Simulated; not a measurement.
# Al3GaN4 (Pm): Ni_Al, q = 0, part 2 of 2

Wanted: the geometry of Ni_Al at charge 0 in Al3GaN4 (Pm), and the states that it brings. We take a cell of 96 host atoms with 1 Al taken out and 1 Ni put in.

Plane-wave PAW DFT, PBEsol; relaxation and single points of a defect supercell.

So far: The starting structure; Geometry, PBEsol.

## 2. Geometry, PBEsol (continued)

Level of this step: plane-wave PAW DFT, PBEsol; relaxation of all atoms of a defect supercell.

The steps of the relaxation:

```csv
step,energy less that of the first step (eV),largest force component (eV/Å)
1,0.0000,2.0350
2,-1.7829,1.1728
3,-2.6203,0.1442
4,-2.6275,0.0669
5,-2.6281,0.0238
6,-2.6280,0.0224
7,-2.6282,0.0027
```

Relaxation step 6 was tried and not accepted.

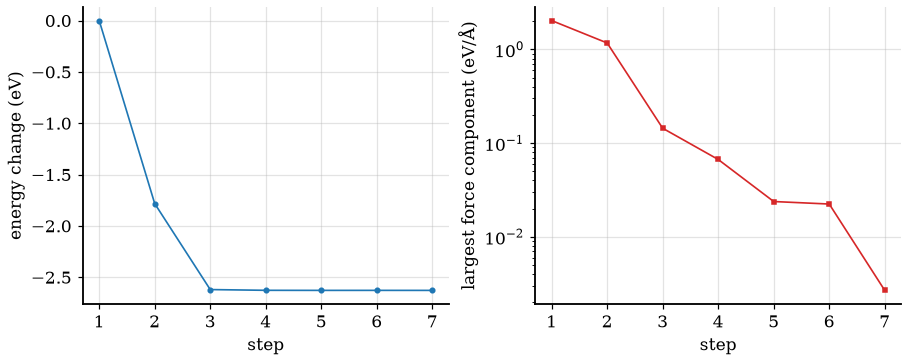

Energy and largest force along the relaxation.

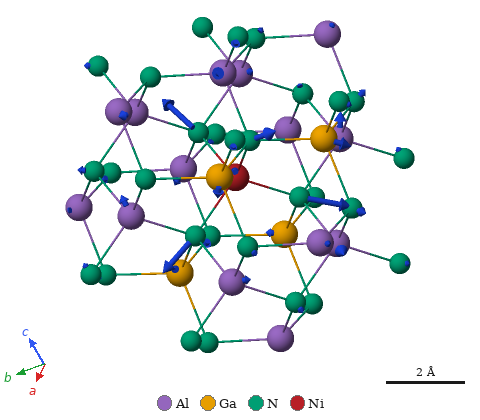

Displacements in the relaxation from the typed sites near the centre, exaggerated, the mean shift taken out; the longest in the cell stands for 0.05 Å.

The atoms that moved most (Å, from the sites as typed, ahead of the random displacement, the mean shift of all atoms taken out):

| atom | dx | dy | dz | length |
| --- | --- | --- | --- | --- |
| N78 | 0.015 | 0.007 | 0.048 | 0.051 |
| N69 | 0.002 | -0.039 | -0.024 | 0.046 |
| N85 | 0.016 | 0.036 | -0.015 | 0.043 |
| N23 | -0.024 | -0.013 | -0.010 | 0.029 |
| Ga20 | 0.002 | -0.015 | -0.011 | 0.019 |
| Al67 | -0.011 | 0.005 | -0.014 | 0.018 |
| Al50 | -0.011 | -0.005 | 0.013 | 0.017 |
| Al25 | 0.014 | -0.002 | 0.007 | 0.016 |

The largest force component ends at 0.0027 eV/Å, within the tolerance of 0.02 eV/Å. The energy fell by 2.63 eV, counted from the randomly displaced start.

Neighbours of Ni66 at the end:

| atom | distance (Å) |
| --- | --- |
| N23 | 1.923 |
| N69 | 1.939 |
| N85 | 1.941 |
| N78 | 1.947 |
| Ga68 | 3.091 |
| Al73 | 3.093 |
| Al25 | 3.096 |
| Ga84 | 3.101 |
| Al75 | 3.108 |
| Ga36 | 3.111 |
| Al91 | 3.116 |
| Ga20 | 3.123 |
| Al50 | 3.132 |
| Al82 | 3.133 |
| Al83 | 3.149 |
| Al67 | 3.155 |

## 3. Levels and charges at this geometry

Defect states can disperse in a cell of this size, so the energy is taken again at a 2×2×2 shifted mesh, on the relaxed structure. This run also reports how far each state near the gap is spread, and the spin density at the nuclei.

The sampling is now a 2×2×2 shifted mesh.

q0_M1.point/input.yaml reads:

```yaml
crystal:
  checkpoint: "../q0_M1.relax.run"
  host: checkpoint
basis:
  ecutwfc: 420
  xc_grid: 2
hamiltonian:
  xc: pbesol
kpoints:
  mp_grid: { grid: [2, 2, 2], shift: [0.5, 0.5, 0.5] }
magnetization:
  spin_polarized: true
  initial_magnetization: 1
  spin_locking: { lock_magnetization: hard }
scf:
  occupations: { method: fermi_dirac, width: 0.01 }
  max_iter: 80
output:
  forces: true
  eigenvalues: true
  charged_corrections:
    epsilon: [4.99, 4.79, 4.8]
    static_epsilon: [9.98, 8.63, 8.67]
    defect_position: [0.50046, 0.5, 0.417403]
  eigenstates: { localisation: true }
  populations: true
  efg: {}
  band_densities: [{ bands: [v1, v1] }, { bands: [c1, c1] }]
  write_density: true
  write_potential: true
  volumetric_format: npy
checkpoint:
  read: "../q0_M1.relax.run"
  write: "../q0_M1.point.run"
  compress: false
  write_wavefunctions: false
  write_every: 100000
```

Run with:

```sh
$ dft run input.yaml --threads 4 --pin off --max-ram 14131MiB --backend cpu --events-out ev --progress --plain --runs-dir out
```

Numbers of over 12 decimals in the logs are rounded to 6 here.

The log of the run:

```text
[...]
crystal.checkpoint: the structure is that of <dir>, a `relax` run, at its step 7: its result, under pbesol at a charge of 0 e; 96 atoms read, 1 with a starting moment; crystal.structure_sha256 for this input is
[...]
Crystal: 96 atoms, lattice volume = 1026.364 Å³
Basis set: ecut = 420 eV, 20007 PW (Γ), exchange–correlation on 144×128×150 points (8 copies of the dense FFT grid, shifted against one another)
Bands: 356, of which v1, the nominal top of the filled ones, is band 260 counted from 1 (259 counted from 0)
Symmetry: 1 space group operations
[...]
k-points: 4 of 8 (time reversal used)
[...]
Stability of the state it starts from, as read at its close in the collinear treatment: not read negative (Ritz values of 1 − χ₀K, real part plus size of imaginary part, from 0.16 to 0.64, by its mixing steps under no symmetry); [...]
Starting moments: Σ|m| = 1 μB on 1 of 96 sites; this step starts from the density that it was given
[...]
iter 1 solved again at ethr=9.83e-8 eV; its pass at ethr=3.10e-3 eV (dr2=5.10e-4 eV) is discarded
[...]
SCF iter  10: F=-87363.020666 eV  HF=-87363.020666 eV  |F-HF|=3.01e-8  |Δ(HF+E_count)|=   2.79e-8  Δρ=1.37e-6 (↑7.89e-7 ↓1.37e-6)  dr2=3.40e-8  dr2_m=2.75e-9  M=1.000 μB ∫|m|=1.958 μB  ethr=1.93e-11  ⟨swp⟩=5.5  Hψ=15090  notcnv=0
SCF 1 converged in 10 iterations: F = -87363.020666 eV  dr2 = 3.40e-8
[...]
SCF converged after 10 iterations
[...]
Magnetization: 1.0000 μB (260.0000 up, 259.0000 down)
Absolute magnetization: 2.0909 μB (∫|ρ↑−ρ↓|, with the PAW one-centre terms)
[...]
Per-site moments (μB) at R_I (Å): [(-5.017157611244366e-6, 0.775501), (9.735495334131246e-5, 0.781668), (1.9870325876657755e-6, 0.781991), [... 93 left out ...]
Free energy (F): -87363.020666 eV
[...]
Internal energy: -87363.020666 eV  (E = F + TS)
E sigma→0 (E₀):  -87363.020666 eV
Fermi energy:    8.736311 (↑ 8.678485, ↓ 8.857760) eV
[...]
--- Forces (eV/Å), atoms counted from 1 ---
  atom   1  Al    -0.00109083     0.00282336     0.00231853
  atom   2  Al    -0.00220512    -0.00212667     0.00174237
  [... 20 atoms left out ...]
  atom  23  N     -0.01059843     0.00312355    -0.00008516
  [... 1 atom left out ...]
  atom  25  Al    -0.00278137     0.00139786    -0.00333238
  [... 10 atoms left out ...]
  atom  36  Ga    -0.00340748     0.00312770     0.00321475
  [... 29 atoms left out ...]
  atom  66  Ni     0.00259145     0.00159208     0.00478742
  [... 1 atom left out ...]
  atom  68  Ga     0.00184923     0.00290225    -0.00015427
  atom  69  N      0.01056272    -0.00344020     0.00171744
  [... 3 atoms left out ...]
  atom  73  Al    -0.00071308     0.00154784    -0.00007099
  [... 4 atoms left out ...]
  atom  78  N      0.00705124    -0.00480144    -0.00634044
  [... 5 atoms left out ...]
  atom  84  Ga     0.00125778     0.00542696     0.00059124
  atom  85  N      0.00083572    -0.00660203     0.00492041
  [... 11 atoms left out ...]
  max |Σ_I F_I| component: 1.41e-4 eV/Å
--- PAW observables at the nuclei: V_zz in 10²¹ V/m², potentials from the cell's mean, atoms counted from 1 ---
  [... 44 lines on atoms farther from the defect left out ...]
  atom  23  N  V_zz =    -2.283455   η = 0.9335   by run symmetry: allowed
            electrostatic potential = -516.094558 V   contact ρ = 1404.146787 e/Å³   contact ρ_s (e/Å³): all electrons +0.363649, valence +0.490152
  [... 2 lines on atoms farther from the defect left out ...]
  atom  25  Al V_zz =    +0.562830   η = 0.9503   by run symmetry: allowed
[...]
atom  36  Ga V_zz =    +1.646093   η = 0.4352   by run symmetry: allowed
[...]
atom  66  Ni V_zz =    +1.887807   η = 0.8698   by run symmetry: allowed
[...]
atom  68  Ga V_zz =    +1.538804   η = 0.4366   by run symmetry: allowed
[...]
atom  69  N  V_zz =    +2.752095   η = 0.7262   by run symmetry: allowed
[...]
atom  73  Al V_zz =    +0.500350   η = 0.2926   by run symmetry: allowed
[...]
atom  78  N  V_zz =    +2.387497   η = 0.0869   by run symmetry: allowed
[...]
atom  84  Ga V_zz =    +1.177505   η = 0.5345   by run symmetry: allowed
[...]
atom  85  N  V_zz =    -2.163175   η = 0.9154   by run symmetry: allowed
[...]
--- Band table (eV; the first three rows and the last of 8) ---
[...]
[... further k-points left out ...]
--- Löwdin populations: 96 sites ---
  site symbol       q [e]    m [muB]
     0     Al      1.9143     0.0000
     1     Al      1.9128     0.0002
  [... 20 atoms left out ...]
    22      N      5.7972     0.1636
  [... 1 atom left out ...]
    24     Al      1.9299    -0.0009
  [... 10 atoms left out ...]
    35     Ga     12.2926    -0.0012
  [... 29 atoms left out ...]
    65     Ni     16.8662     0.5767
  [... 1 atom left out ...]
    67     Ga     12.2948     0.0036
    68      N      5.8733    -0.2200
  [... 3 atoms left out ...]
    72     Al      1.9310     0.0040
  [... 4 atoms left out ...]
    77      N      5.9606     0.1957
  [... 5 atoms left out ...]
    83     Ga     12.2945     0.0016
    84      N      5.8872     0.2020
  [... 11 atoms left out ...]
  spilling = 0.005457 (of n_electrons = 519.000000)
--- Band densities, each state counted as filled ---
  window                                       electrons  max residual (eV)  cut levels
  bands: [v1, v1]                    1.000000 + 1.000000             7.7e-5           0
  bands: [c1, c1]                    1.000000 + 1.000000             8.9e-5           0
```

Run time: 2.5 min. Hardware: 4 threads of Intel Xeon 6975P-C (Granite Rapids), shared host; peak memory 7.1 GiB.

The column dr2 measures how far the density is from self-consistency, as an energy; F and HF (Harris–Foulkes) agree once it is small.

Under PBEsol at a 2×2×2 shifted mesh the largest force component on this structure is 0.01 eV/Å.

From eigenstates.tsv, first k-point; energies on the run's zero. The participation number counts the atoms that a state is spread over, of 96; bands count from 0.

```csv
spin,band,energy (eV),occupation,participation,largest share on,share
down,253,7.383,1.00,54.6,N39,0.03
down,254,7.536,1.00,56.7,N95,0.03
down,255,7.546,1.00,47.3,N79,0.05
down,256,7.907,1.00,3.0,Ni66,0.57
down,257,7.955,1.00,3.1,Ni66,0.55
down,258,8.546,1.00,4.0,Ni66,0.45
down,259,9.168,0.00,3.1,Ni66,0.53
down,260,9.293,0.00,3.1,Ni66,0.54
down,261,12.018,0.00,85.0,N71,0.02
down,262,12.515,0.00,86.0,Al18,0.02
down,263,12.789,0.00,86.4,Ga12,0.02
up,254,7.517,1.00,51.6,N63,0.04
up,255,7.537,1.00,50.1,N95,0.04
up,256,7.670,1.00,4.6,Ni66,0.45
up,257,7.724,1.00,5.1,Ni66,0.43
up,258,8.312,1.00,5.2,Ni66,0.37
up,259,8.428,1.00,4.8,Ni66,0.40
up,260,8.921,0.00,3.6,Ni66,0.48
up,261,12.011,0.00,85.1,N71,0.02
up,262,12.511,0.00,86.0,Al18,0.02
up,263,12.785,0.00,86.6,Ga12,0.02
up,264,12.942,0.00,90.9,Al3,0.02
```

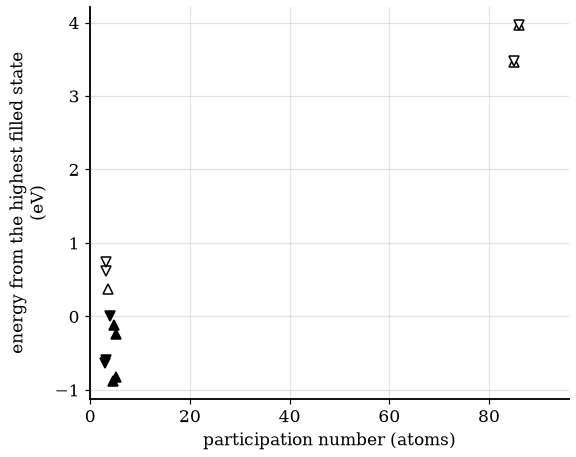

States next to the filling edge at the first k-point: energy against spread. Filled marks are occupied, open marks empty; triangles up and down are the spins.

Under PBEsol at the first k-point of a 2×2×2 shifted mesh, the highest filled state is spin down, spread over 4 of 96 atoms, and the lowest empty one, 0.38 eV above it, is spin up, spread over 4 of 96 atoms.

Valence electrons by atom (Löwdin), nearest atoms first, with the excess over far atoms of the same element, which can also hold differences between inequivalent host sites (the log counts sites from 0):

| atom | distance from the centre (Å) | electrons | excess |
| --- | --- | --- | --- |
| Ni66 | 0.01 | 16.866 | - |
| N23 | 1.92 | 5.797 | -0.135 |
| N85 | 1.94 | 5.887 | -0.045 |
| N69 | 1.94 | 5.873 | -0.059 |
| N78 | 1.95 | 5.961 | 0.029 |
| Ga68 | 3.09 | 12.295 | 0.015 |
| Al25 | 3.10 | 1.930 | 0.013 |
| Al73 | 3.10 | 1.931 | 0.014 |

The largest moments in the atoms' spheres: Ni66 0.58, N69 -0.12, N85 0.12, N78 0.11, N23 0.09, N21 0.01 μB.

Isotropic hyperfine couplings from the contact spin densities (Fermi contact term with core polarisation, no dipolar part), the largest:

| atom | isotope | distance from the centre (Å) | contact spin density (e/Å³) | A (MHz) |
| --- | --- | --- | --- | --- |
| Ni66 | 61Ni | 0.01 | -0.771 | 45.7 |
| Ga68 | 69Ga | 3.09 | 0.268 | 42.7 |
| Al82 | 27Al | 3.13 | -0.126 | -21.8 |
| N69 | 14N | 1.94 | -0.443 | -21.2 |
| Ga20 | 69Ga | 3.12 | -0.130 | -20.7 |
| Al91 | 27Al | 3.12 | -0.119 | -20.6 |
| Al50 | 27Al | 3.14 | 0.109 | 18.9 |
| N85 | 14N | 1.94 | 0.384 | 18.4 |
| Al67 | 27Al | 3.15 | 0.103 | 17.9 |
| N23 | 14N | 1.92 | 0.364 | 17.4 |

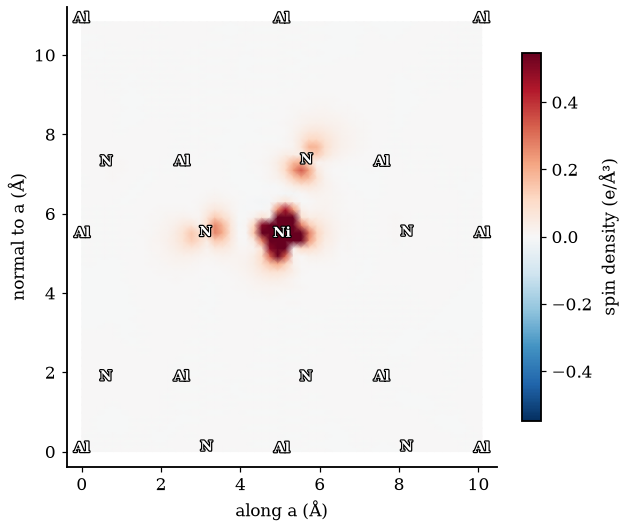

Spin density in the ac plane at fractional y = 0.500, through the centre, with atoms of Al and N and Ni within 0.45 Å of it.

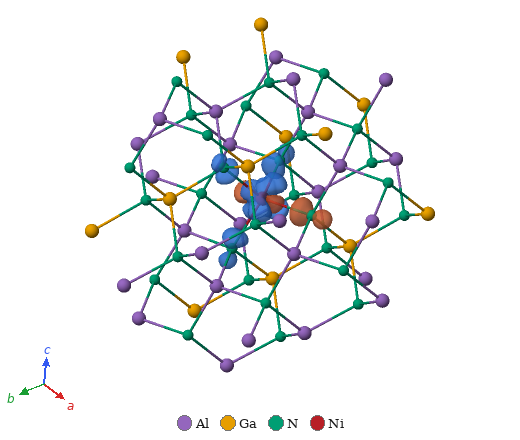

Surfaces of spin density = ±0.097 e/Å³, which hold about 50 % of the integral of its size. The two colours are the two signs. Atoms within 5.5 Å of the centre are drawn.

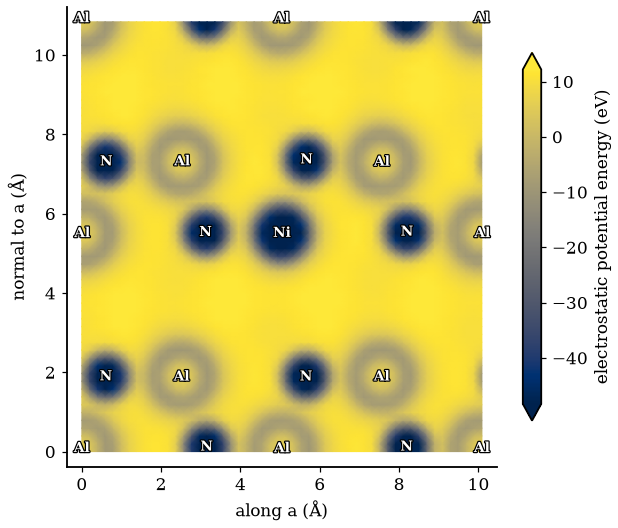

Electrostatic potential energy in the ac plane at fractional y = 0.500, through the centre, with atoms of Al and N and Ni within 0.45 Å of it. With pseudopotentials it is smooth inside the atoms' cores, unlike the true potential.

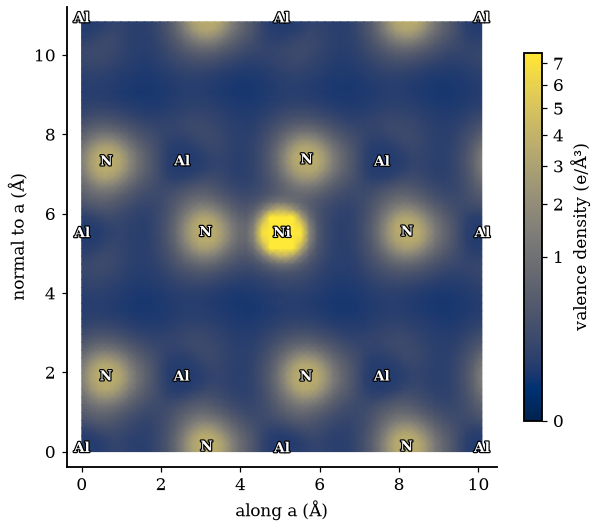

Valence density in the ac plane at fractional y = 0.500, through the centre, with atoms of Al and N and Ni within 0.45 Å of it. It is the smooth field of the valence electrons, not physical close to the nuclei. The colour scale is stretched toward low values.

## 4. What came out

| Item | Value |
| --- | --- |
| charge | 0 |
| total moment | 1.00 μB, locked in the input |
| energy over the lowest state of this charge, uncorrected | 0.43 eV |
| energy gained in the first finished relaxation of this state as set up | 2.63 eV, from the randomly displaced start |
| largest displacement from the ideal sites | 0.05 Å |
| neighbours of Ni66 | N 1.92, N 1.94, N 1.94, N 1.95, Ga 3.09, Al 3.09, Al 3.10, Ga 3.10, Al 3.11, Ga 3.11, Al 3.12, Ga 3.12, Al 3.13, Al 3.13 Å |
| move of Ni66 off its site | 0.01 Å |
| highest filled state at the first k-point | spin down, spread over 4 of 96 atoms |
| lowest empty state at the first k-point | 0.38 eV above it, spin up, spread over 4 of 96 atoms |
| largest moment in an atom's sphere | 0.58 μB on Ni66 |
| largest contact hyperfine coupling | 46 MHz (61Ni, Ni66) |

At charge 0 the cell relaxes by 2.63 eV from its start (a figure that depends in part on that start) in its first finished relaxation; after the last one (PBEsol) atoms stand up to 0.05 Å from the ideal sites; at the first k-point the highest filled state is spread over 4 of 96 atoms and the lowest empty one lies 0.38 eV above it. place-levels (PBEsol) holds charge 0 at 3 μB (lowest) and 1 μB (0.43 eV over the lowest), and puts (+1/0) at 0.24 eV and (0/−1) at 1.91 eV above the valence top, with a gap of 3.48 eV. Another run of this charge, with another spin or start, lies 0.43 eV lower under PBEsol at a 2×2×2 shifted mesh, so this is not the ground state. The energy fell by 2.628 eV from the randomly displaced start; against the sites as typed, N78 ends farthest off, by 0.05 Å, once the mean shift is taken out. What this leaves open: PBEsol makes the gap too small and tends to spread out bound carriers.

[Logs are printed without paths, hosts, clocks, repeated set-up lines and the standing remarks that a program may print on its own settings, such as how far it seeks lower states.]

[Hosts, paths, dates, database ids (printed as entryN), source tags and the programs' standing remarks are cut or masked in the printed files.]

[A defect's name tells the site on which it was built; relaxed atoms can leave that site.]

[For some hosts the program warned that the k-mesh of the response run may be too coarse for force constants and the static dielectric constant; such warnings are not shown here.]
